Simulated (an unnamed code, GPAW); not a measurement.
## TiTe2 sheet: optical absorption

A sheet has no bulk dielectric constant, so the results for TiTe2 are given per area. The cell is first relaxed with the unnamed code.

Main program and level: GPAW 26.7.0; DFT, revPBE, plane-wave PAW (GPAW data sets), scalar-relativistic, RPA, optical limit.

## (1) The structure

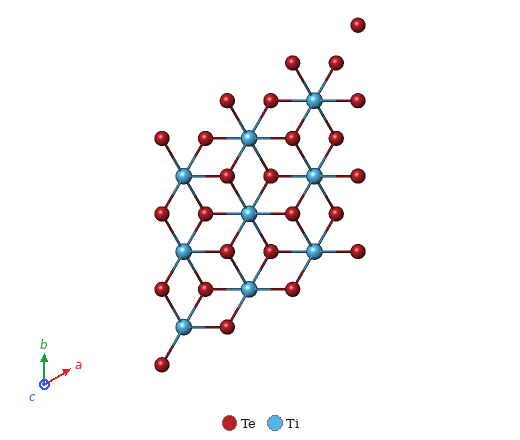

The starting structure, seen from above (tellurium red, titanium blue). 3×3×1 cells are drawn. Bonds to atoms that aren't drawn are left out. Some periodic images of atoms are drawn too.

The cell holds 3 atoms: 2 Te and 1 Ti. Its edges and angles: a = 3.777 Å, b = 3.777 Å, c = 30.631 Å, α = 90.0°, β = 90.0°, γ = 60.0°. It derives from TiTe2. One layer cut from layered TiTe2. Vacuum lies along c. The height across the vacuum is the one that the program set for its solve, not the one typed.

## (2) Relaxation

Spectra hang on bond lengths, so the cell is first brought to its minimum.

This step: DFT, revPBE, plane-wave PAW, default files, scalar-relativistic, relaxation (unnamed code).

The input, input.yaml:

```yaml
crystal:
  lattice:
    - [3.777, 0.0, 0.0]
    - [1.8885, 3.27097795, 0.0]
    - [0.0, 0.0, 19.4153488]
  atoms:
    - { symbol: Te, position: [0.0, 0.0, 0.58795487] }
    - { symbol: Te, position: [0.66666667, 0.66666667, 0.41204513] }
    - { symbol: Ti, position: [0.33333333, 0.33333333, 0.5] }
  periodic: [true, true, false]
kpoints:
  mp_grid: { grid: [7, 7, 1] }
scf:
  occupations: { method: fermi_dirac, width: 0.05 }
hamiltonian:
  xc: revpbe
output:
  forces: true
  stress: true
relax:
  f_tol: 0.02
  max_steps: 50
  cell: {}
```

Started as:

```
dft run input.yaml --threads 1 --pin off --max-ram 4096MiB --backend cpu --events-out ev --progress --plain --runs-dir out
```

Numbers of over 12 decimals in the logs are rounded to 6 here.

Output:

```text
Warning: crystal.periodic: the lattice vector that does not repeat stood 0.000° off the slab's normal, 19.415 Å along it as the deck builds it. The run solves the slab on a vector along the normal, 30.631 Å long, with every atom where it was (on the deck's vector they left 16.00 Å outside them, and the widest stretch free of ions among them is 1.71 Å). A fractional position that the run reports is one of the run's ce [...]
crystal.periodic: the lattice vector that does not repeat stood 0.000° off the slab's normal, 19.415 Å along it as the deck builds it. The run solves the slab on a vector along the normal, 30.631 Å long, with every atom where it was (on the deck's vector they left 16.00 Å outside them, and the widest stretch free of ions among them is 1.71 Å). A fractional position that the run reports is one of the run's cell, which [...]
Engine: dft, aarch64-unknown-linux-gnu
Pseudopotentials: kind: paw
Pseudopotential: Te, paw, valence charge 16, recommended cutoff 420 eV (normal), Te.paw
Pseudopotential: Ti, paw, valence charge 12, recommended cutoff 420 eV (normal), Ti.paw
Functional definition: revPBE
  parameter kappa = 1.245
  parameter beta = 0.066725
  exchange = pbe_x(kappa = kappa, mu = beta*pi^2/3)
  correlation = pbe_c(beta = beta)
Crystal: 3 atoms, lattice volume = 378.426 Å³
Basis set: ecut = 420 eV, 7375 PW (Γ), exchange–correlation on 54×54×432 points (8 copies of the dense FFT grid, shifted against one another)
Bands: 27, of which v1, the nominal top of the filled ones, is band 22 counted from 1 (21 counted from 0)
Symmetry: 12 space group operations
Space group: P-3m1 (ITA 164), of the structure as read, at distance tolerance 7.2e-5 Å
k-points: 8 of 49
Non-local potential: Te, projectors of the file, l = 0: 2, l = 1: 2, l = 2: 2, l = 3: 2
Non-local potential: Ti, projectors of the file, l = 0: 3, l = 1: 2, l = 2: 3, l = 3: 1
PAW form: soft (Blöchl's): semilocal exchange-correlation on the pseudo side does not see the compensation charge
PAW frozen core: Te, regenerated for the run's functional, and the local potential with it (the file was generated under x = pbe(κ = 0.804, μ = 0.219515), c = pbe(β = 0.066725))
PAW frozen core: Ti, regenerated for the run's functional, and the local potential with it (the file was generated under x = pbe(κ = 0.804, μ = 0.219515), c = pbe(β = 0.066725))
PAW one-centre angular grid: Te, 590 points (default); XC on 64 Gauss nodes
PAW one-centre angular grid: Ti, 590 points (default); XC on 64 Gauss nodes
Initial density: superposition of atomic densities (neutral atoms: chi_scale 0, normalization atom), corrected by the library's trained network
Initial wavefunctions: pseudopotential atomic-orbital guess
Functional: x = revpbe(κ = 1.245, μ = 0.219515), c = pbe(β = 0.066725)
SCF iter   1: F=—  HF=-16477.477854 eV  |F-HF|=—  |Δ(HF+E_count)|=         —  Δρ=2.69e-3  dr2=6.57e-2  ethr=1.77e-3  ⟨swp⟩=12.5  Hψ=1376  notcnv=0
preconditioner: auto → LDOS  [metal: Δε(μ)=0.085 eV  Ē_g=6.192 eV  σ=0.050 eV  W_gap=0.36  n_scr=18 (ndim 8)  ℏωp=7.6 eV  f_vac=0.754  D(μ)=2.02/eV (n_scr^D=8)  β→1.0]
SCF iter   2: F=—  HF=-16477.474614 eV  |F-HF|=—  |Δ(HF+E_count)|=   3.24e-3  Δρ=1.81e-3  dr2=2.99e-2  ethr=1.49e-4  ⟨swp⟩=3.8  Hψ=522  notcnv=0
SCF iter   3: F=—  HF=-16477.472363 eV  |F-HF|=—  |Δ(HF+E_count)|=   2.25e-3  Δρ=3.66e-4  dr2=1.05e-3  ethr=6.80e-5  ⟨swp⟩=2.2  Hψ=292  notcnv=0
SCF iter   4: F=—  HF=-16477.472445 eV  |F-HF|=—  |Δ(HF+E_count)|=   8.24e-5  Δρ=1.31e-4  dr2=9.28e-5  ethr=2.39e-6  ⟨swp⟩=4.0  Hψ=485  notcnv=0
SCF iter   5: F=—  HF=-16477.472502 eV  |F-HF|=—  |Δ(HF+E_count)|=   5.63e-5  Δρ=3.96e-5  dr2=4.01e-6  ethr=2.11e-7  ⟨swp⟩=3.0  Hψ=450  notcnv=0
SCF iter   6: F=—  HF=-16477.472507 eV  |F-HF|=—  |Δ(HF+E_count)|=   5.80e-6  Δρ=2.01e-5  dr2=2.43e-6  ethr=9.12e-9  ⟨swp⟩=3.1  Hψ=470  notcnv=0
SCF iter   7: F=-16477.472507 eV  HF=-16477.472507 eV  |F-HF|=8.16e-8  |Δ(HF+E_count)|=   4.14e-7  Δρ=3.30e-6  dr2=3.26e-8  ethr=2.27e-10  ⟨swp⟩=6.4  Hψ=1198  notcnv=0
SCF 1 converged in 7 iterations: F = -16477.472507 eV  dr2 = 3.26e-8
  greatest PAW one-centre occupation: 0.999 electrons in one spin orbital (limit 2), on the Ti atom at site 2 (counted from 0), in its partial waves of l = 0
relax step   1: F+E_penalty+E_count = -16477.47250710 eV  Δ(F+E_penalty+E_count) = +0.000e0 eV  max|allowed force component| = 3.286e-1 eV/Å  Δτ_max = 0.0000 Å  P = +1.173 N/m  Ω = 378.426 Å³  fix = [c, alpha, beta]  reactions: c +0.000 N/m  (7 SCF iters, dr2 threshold 1.00e-7 eV, accepted)
Crystal: 3 atoms, lattice volume = 381.115 Å³
Basis set: ecut = 420 eV, 7483 PW (Γ), exchange–correlation on 54×54×432 points (8 copies of the dense FFT grid, shifted against one another)
Initial density: handed on by an earlier stage of this run
Initial wavefunctions: those handed on with the density
iter 1 solved again at ethr=2.82e-4 eV; its pass at ethr=3.10e-3 eV (dr2=1.24e-1 eV) is discarded
SCF iter   1: F=—  HF=-16477.471309 eV  |F-HF|=—  |Δ(HF+E_count)|=         —  Δρ=3.26e-3  dr2=1.06e-1  ethr=2.82e-4  ⟨swp⟩=2.0  Hψ=1289  notcnv=0
preconditioner: auto → LDOS  [insulator: Δε(μ)=0.158 eV  Ē_g=5.969 eV  σ=0.050 eV  W_gap=0.50  n_scr=18 (ndim 8)  ℏωp=7.6 eV  f_vac=0.748  D(μ)=2.40/eV (n_scr^D=10)  ε∞_Penn≈2.6  β→1.0]
SCF iter   2: F=—  HF=-16477.463818 eV  |F-HF|=—  |Δ(HF+E_count)|=   7.49e-3  Δρ=1.48e-3  dr2=2.63e-2  ethr=2.41e-4  ⟨swp⟩=3.0  Hψ=328  notcnv=0
SCF iter   3: F=—  HF=-16477.462732 eV  |F-HF|=—  |Δ(HF+E_count)|=   1.09e-3  Δρ=4.51e-4  dr2=2.92e-3  ethr=5.98e-5  ⟨swp⟩=3.0  Hψ=371  notcnv=0
SCF iter   4: F=—  HF=-16477.462451 eV  |F-HF|=—  |Δ(HF+E_count)|=   2.81e-4  Δρ=1.76e-4  dr2=1.47e-4  ethr=6.63e-6  ⟨swp⟩=3.9  Hψ=473  notcnv=0
SCF iter   5: F=—  HF=-16477.462501 eV  |F-HF|=—  |Δ(HF+E_count)|=   5.01e-5  Δρ=3.59e-5  dr2=2.88e-6  ethr=3.35e-7  ⟨swp⟩=3.8  Hψ=487  notcnv=0
SCF iter   6: F=—  HF=-16477.462508 eV  |F-HF|=—  |Δ(HF+E_count)|=   6.21e-6  Δρ=9.02e-6  dr2=3.72e-7  ethr=6.82e-10  ⟨swp⟩=7.8  Hψ=1012  notcnv=0
SCF iter   7: F=-16477.462508 eV  HF=-16477.462508 eV  |F-HF|=2.61e-8  |Δ(HF+E_count)|=   2.98e-7  Δρ=1.53e-6  dr2=7.57e-9  ethr=6.82e-10  ⟨swp⟩=5.0  Hψ=712  notcnv=0
SCF 2 converged in 7 iterations: F = -16477.462508 eV  dr2 = 7.57e-9
relax step   2: F+E_penalty+E_count = -16477.46250796 eV  Δ(F+E_penalty+E_count) = +9.999e-3 eV  max|allowed force component| = 4.253e-1 eV/Å  Δτ_max = 0.0921 Å  P = -0.823 N/m  Ω = 381.115 Å³  energy of the carried Pulay correction = -8.339e-5 eV  fix = [c, alpha, beta]  (7 SCF iters, dr2 threshold 3.00e-7 eV, rejected (line search))
Crystal: 3 atoms, lattice volume = 382.158 Å³
iter 1 solved again at ethr=4.06e-5 eV; its pass at ethr=3.10e-3 eV (dr2=1.79e-2 eV) is discarded
SCF iter   1: F=—  HF=-16477.489078 eV  |F-HF|=—  |Δ(HF+E_count)|=         —  Δρ=1.58e-3  dr2=1.98e-2  ethr=4.06e-5  ⟨swp⟩=2.5  Hψ=1321  notcnv=0
preconditioner: auto → LDOS  [insulator: Δε(μ)=0.176 eV  Ē_g=5.957 eV  σ=0.050 eV  W_gap=0.56  n_scr=18 (ndim 8)  ℏωp=7.6 eV  f_vac=0.753  D(μ)=2.43/eV (n_scr^D=10)  ε∞_Penn≈2.6  β→1.0]
SCF iter   2: F=—  HF=-16477.487540 eV  |F-HF|=—  |Δ(HF+E_count)|=   1.54e-3  Δρ=6.60e-4  dr2=3.98e-3  ethr=4.06e-5  ⟨swp⟩=2.0  Hψ=304  notcnv=0
SCF iter   3: F=—  HF=-16477.487510 eV  |F-HF|=—  |Δ(HF+E_count)|=   2.95e-5  Δρ=1.75e-4  dr2=4.54e-4  ethr=9.05e-6  ⟨swp⟩=3.0  Hψ=324  notcnv=0
SCF iter   4: F=—  HF=-16477.487486 eV  |F-HF|=—  |Δ(HF+E_count)|=   2.37e-5  Δρ=8.11e-5  dr2=3.58e-5  ethr=1.03e-6  ⟨swp⟩=3.8  Hψ=457  notcnv=0
SCF iter   5: F=—  HF=-16477.487506 eV  |F-HF|=—  |Δ(HF+E_count)|=   1.94e-5  Δρ=1.49e-5  dr2=8.70e-7  ethr=8.13e-8  ⟨swp⟩=3.2  Hψ=462  notcnv=0
SCF iter   6: F=—  HF=-16477.487556 eV  |F-HF|=—  |Δ(HF+E_count)|=   4.98e-5  Δρ=4.92e-6  dr2=1.14e-7  ethr=1.98e-9  ⟨swp⟩=3.4  Hψ=417  notcnv=0
SCF iter   7: F=—  HF=-16477.487556 eV  |F-HF|=—  |Δ(HF+E_count)|=   1.07e-7  Δρ=8.42e-7  dr2=2.23e-9  ethr=2.60e-10  ⟨swp⟩=3.6  Hψ=454  notcnv=0
SCF iter   8: F=—  HF=-16477.487556 eV  |F-HF|=—  |Δ(HF+E_count)|=   1.56e-8  Δρ=2.43e-7  dr2=2.73e-10  ethr=5.08e-12  ⟨swp⟩=3.2  Hψ=458  notcnv=0
SCF iter   9: F=-16477.487556 eV  HF=-16477.487556 eV  |F-HF|=9.09e-10  |Δ(HF+E_count)|=   3.59e-9  Δρ=4.79e-8  dr2=7.99e-12  ethr=1.00e-12  ⟨swp⟩=7.4  Hψ=1453  notcnv=0
SCF 3 converged in 9 iterations: F = -16477.487556 eV  dr2 = 7.99e-12
relax step   3: F+E_penalty+E_count = -16477.48755571 eV  Δ(F+E_penalty+E_count) = -1.505e-2 eV  max|allowed force component| = 1.879e-2 eV/Å  Δτ_max = 0.0343 Å  P = +0.082 N/m  Ω = 382.158 Å³  energy of the carried Pulay correction = -1.156e-4 eV  fix = [c, alpha, beta]  reactions: c +0.000 N/m  (9 SCF iters, accepted)
[...]
relax step   4: F+E_penalty+E_count = -16477.48777721 eV  Δ(F+E_penalty+E_count) = -2.215e-4 eV  max|allowed force component| = 5.770e-3 eV/Å  Δτ_max = 0.0044 Å  P = +0.052 N/m  Ω = 383.233 Å³  energy of the carried Pulay correction = -1.486e-4 eV  fix = [c, alpha, beta]  reactions: c +0.000 N/m  (6 SCF iters, dr2 threshold 9.39e-9 eV, accepted)
[...]
relax step   5: F+E_penalty+E_count = -16477.48782674 eV  Δ(F+E_penalty+E_count) = -4.953e-5 eV  max|allowed force component| = 2.081e-4 eV/Å  Δτ_max = 0.0031 Å  P = +0.010 N/m  Ω = 384.185 Å³  energy of the carried Pulay correction = -1.779e-4 eV  fix = [c, alpha, beta]  reactions: c +0.000 N/m  (5 SCF iters, dr2 threshold 3.76e-9 eV, accepted)
Initial wavefunctions: pseudopotential atomic-orbital guess (no wavefunctions were taken with the density)
iter 1 solved again at ethr=5.48e-7 eV; its pass at ethr=3.10e-3 eV (dr2=2.41e-4 eV) is discarded
SCF iter   1: F=—  HF=-16477.484187 eV  |F-HF|=—  |Δ(HF+E_count)|=         —  Δρ=8.60e-5  dr2=8.45e-7  ethr=5.48e-7  ⟨swp⟩=5.1  Hψ=2101  notcnv=0
preconditioner: auto → LDOS  [metal: Δε(μ)=0.174 eV  Ē_g=5.974 eV  σ=0.050 eV  W_gap=0.50  n_scr=18 (ndim 8)  ℏωp=7.6 eV  f_vac=0.752  D(μ)=2.26/eV (n_scr^D=10)  β→1.0]
SCF iter   2: F=—  HF=-16477.488005 eV  |F-HF|=—  |Δ(HF+E_count)|=   3.82e-3  Δρ=4.28e-6  dr2=5.54e-7  ethr=1.92e-9  ⟨swp⟩=4.5  Hψ=527  notcnv=0
SCF iter   3: F=—  HF=-16477.487972 eV  |F-HF|=—  |Δ(HF+E_count)|=   3.32e-5  Δρ=4.09e-6  dr2=5.25e-8  ethr=1.26e-9  ⟨swp⟩=3.0  Hψ=337  notcnv=0
SCF iter   4: F=—  HF=-16477.488003 eV  |F-HF|=—  |Δ(HF+E_count)|=   3.10e-5  Δρ=1.33e-6  dr2=1.25e-8  ethr=1.19e-10  ⟨swp⟩=3.5  Hψ=459  notcnv=0
SCF iter   5: F=—  HF=-16477.488004 eV  |F-HF|=—  |Δ(HF+E_count)|=   1.48e-6  Δρ=4.71e-7  dr2=1.04e-9  ethr=2.84e-11  ⟨swp⟩=2.9  Hψ=440  notcnv=0
SCF iter   6: F=—  HF=-16477.488004 eV  |F-HF|=—  |Δ(HF+E_count)|=   9.28e-8  Δρ=8.45e-8  dr2=3.76e-11  ethr=2.36e-12  ⟨swp⟩=3.2  Hψ=462  notcnv=0
SCF iter   7: F=-16477.488004 eV  HF=-16477.488004 eV  |F-HF|=1.78e-9  |Δ(HF+E_count)|=   1.55e-8  Δρ=2.09e-8  dr2=5.36e-12  ethr=1.00e-12  ⟨swp⟩=9.4  Hψ=1196  notcnv=0
SCF 6 converged in 7 iterations: F = -16477.488004 eV  dr2 = 5.36e-12
relax step   6: F+E_penalty+E_count = -16477.48800449 eV  Δ(F+E_penalty+E_count) = -1.777e-4 eV  max|allowed force component| = 2.426e-4 eV/Å  Δτ_max = 0.0000 Å  P = +0.009 N/m  Ω = 384.185 Å³  fix = [c, alpha, beta]  reactions: c +0.000 N/m  stress off target by 8.85e-3 N/m on what of the cell is left free  SCF on the basis re-selected at this cell (its energy is not comparable with the rows above)  (7 SCF iters)
basis re-selected at this cell: Δ(F+E_penalty+E_count) = -1.777e-4 eV, ΔP = -0.001 N/m vs the last step (what re-selecting the basis moved, of the pressure what is left beyond the Pulay correction that the steps carried, after the strain that the cell walked since its last selection, with what the two solves' SCF thresholds leave and, on support functions, any second-order correction that the steps lacked; it is no m [...]
SCF converged after 7 iterations
Free energy (F): -16477.488004 eV
Harris-Foulkes:  -16477.488004 eV  (|F-HF|=1.78e-9)
Internal energy: -16477.471056 eV  (E = F + TS)
E sigma→0 (E₀):  -16477.479530 eV
Entropy (-TS):   -0.016949 eV (-5.650 meV/atom)
Fermi energy:    -4.852105 eV
--- Per-component energies (eV) ---
  E_band       = -1326.604603
  E_kinetic    = 630.657980
  E_local      = -85196.791417  (includes V_loc(G=0)·N_el)
  E_nonlocal   = -614.373431
  E_hartree    = 42556.273702
  E_xc         = -345.915863
  E_vxc        = -329.208219  (∫ρ·V_xc dr)
  E_paw        = -10387.815500  (= ΣΔE_a)
  E_vpaw       = -929.437154  (= ΣTr[D̂ρ^β])
  E_aug_tail   = -0.000222  (compensation charges beyond the density's cutoff)
  E_ewald      = 36880.587132
  E_core_change = -0.093437  (= ΣΔE_core)
  E_smearing   = -0.016949  (= −TS)
  E_closure    = 0.000000  (closes the sum)
  Σ components = -16477.488004   (vs F -16477.488004, Δ=0.00e0)
--- Forces (eV/Å), atoms counted from 1 ---
  atom   1  Te     0.00000000     0.00000000    -0.00024265
  atom   2  Te    -0.00000000     0.00000000     0.00024265
  atom   3  Ti    -0.00000000     0.00000000     0.00000000
  max |Σ_I F_I| component: 9.40e-19 eV/Å
--- 2D stress c σ (N/m, compression-positive) ---
        0.008849      -0.000000       0.000000
       -0.000000       0.008849       0.000000
        0.000000       0.000000       0.000000
  P = ½ c Tr σ = 0.0088 N/m
--- Relaxed structure (5 steps of the walk, 4 accepted, 1 SCFs on fresh bases) ---
  F+E_penalty+E_count = -16477.48800449 eV   max|allowed force component| = 2.426e-4 eV/Å   (the final SCF, on the basis selected at the relaxed cell)
  cell:  # Å, volume = 384.1848 Å³
    - [3.805628, 0, 0]
    - [1.902814, 3.295770, 0]
    - [0, 0, 30.630698]
  atoms:
    - { symbol: Te, position: [0, 0, 0.373555] }
    - { symbol: Te, position: [0.666667, 0.666667, 0.260298] }
    - { symbol: Ti, position: [0.333333, 0.333333, 0.316926] }
```

Elapsed: 34 s, on 1 thread of Arm Neoverse V2, shared host; peak memory 0.54 GiB.

With the open boundary the program solves in a cell lengthened to 30.6 Å along the normal; volumes below are of that cell.

The steps of the relaxation:

```
step  energy less that of the first step (eV)  largest force component (eV/Å)  volume (Å³)
   1                                   0.0000                          0.3286       378.43
   2                                   0.0100                          0.4253       381.12
   3                                  -0.0150                          0.0188       382.16
   4                                  -0.0153                          0.0058       383.23
   5                                  -0.0153                          0.0002       384.18
  6*                                  -0.0155                          0.0002       384.18
```

Relaxation steps marked * repeat the geometry before them on a plane-wave basis chosen anew for their cell, so energy and pressure can jump there. Relaxation step 2 was tried and not accepted.

Forces are held to the 12 operations that the run works with; a distortion that breaks them can't arise in this run.

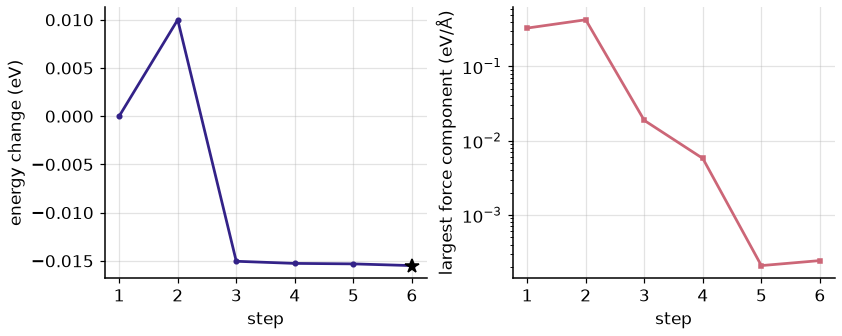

Energy and largest force along the relaxation. Stars mark steps on a basis chosen anew.

```
cell as run  before  after  change
      a (Å)   3.777  3.806  +0.8 %
      b (Å)   3.777  3.806  +0.8 %
```

The atoms that moved most (Å, along periodic axes as changes of fractional coordinates times the final cell, across vacuum about the mean position):

| atom | dx | dy | dz | length |
| --- | --- | --- | --- | --- |
| Te2 | 0.000 | 0.000 | -0.027 | 0.027 |
| Te1 | 0.000 | 0.000 | 0.027 | 0.027 |

Final coordinates:

```xyz
3
Lattice="3.8056 0.0000 0.0000 1.9028 3.2958 0.0000 0.0000 0.0000 30.6307" Properties=species:S:1:pos:R:3
Te    0.0000    0.0000   11.4422
Te    3.8056    2.1972    7.9731
Ti    1.9028    1.0986    9.7077
```

The relaxation ends with a largest force component of 2.4e-4 eV/Å.

[end of part 1 of 2]

[Machine, clock and banner lines and Python warnings are left out of the logs.]

[Logs are printed without paths, hosts, clocks, repeated set-up lines and the standing remarks that a program may print on its own settings, such as how far it seeks lower states.]

[Hosts, paths, dates, database ids (printed as entryN), source tags and the programs' standing remarks are cut or masked in the printed files.]
